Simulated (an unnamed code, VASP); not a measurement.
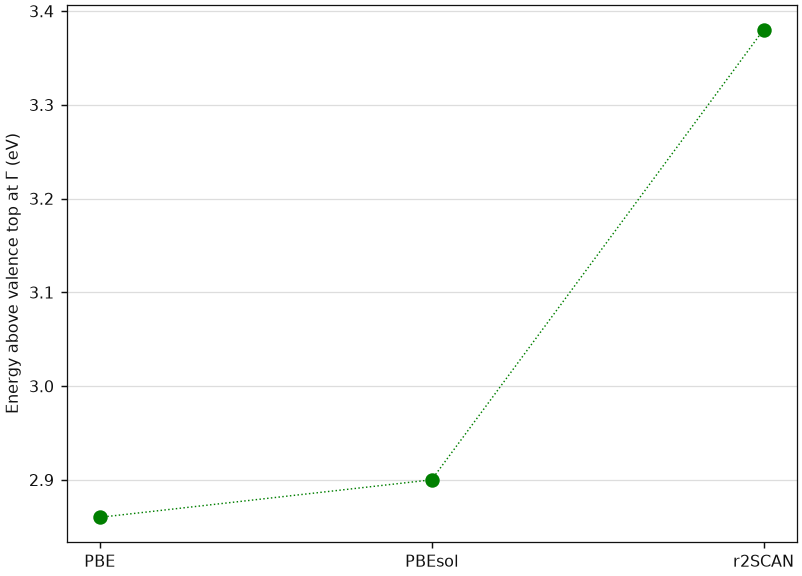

Lowest conduction level at Γ, counted from the valence-band top at Γ, by several methods on one cell of rocksalt BaTe, space group Fm-3m (No. 225), 2 atoms in the primitive cell; cubic a = 6.820 Å. All runs are without spin-orbit coupling and carry no moments. The cell is at 4 GPa in PBE. The smallest gap lies off these points.

> How do the methods rank at Γ?

From low to high: PBE 2.86, PBEsol 2.90, r2SCAN 3.38 eV. Too close to rank are PBE against PBEsol (different programs, potentials, meshes and cutoffs).

```csv
method,program,Γ (eV)
PBE,VASP,2.86
PBEsol,unnamed-code LAPW,2.90
r2SCAN,unnamed-code LAPW,3.38
```

Settings. PBE: VASP PAW PBE potentials, release 64 (Ba_sv, Te), 7×7×7 k mesh, 520 eV cutoff, Fermi-Dirac smearing of 0.02 eV (VASP). PBEsol: all-electron LAPW, 10×10×10 k mesh, Fermi-Dirac smearing of 0.05 eV (unnamed code). r2SCAN: all-electron LAPW, 10×10×10 k mesh, Fermi-Dirac smearing of 0.05 eV (unnamed code).

These are three of the 4 methods that were run on this cell. The runs come from different programs and meshes, which adds differences of its own. Spin-orbit coupling is left out, which matters for Ba and Te. LDA, GGA and most meta-GGA functionals understate gaps. Over all k points computed the smallest gap is 1.38 eV in PBE, 1.34 eV in PBEsol and 1.78 eV in r2SCAN, and a mesh with an odd division can miss a smaller one.

Wall times: unnamed code (2 runs), 7.9 to 11 s each on one thread (processor not recorded). Some hosts were shared, so the times are rough. The unnamed code was a development build.
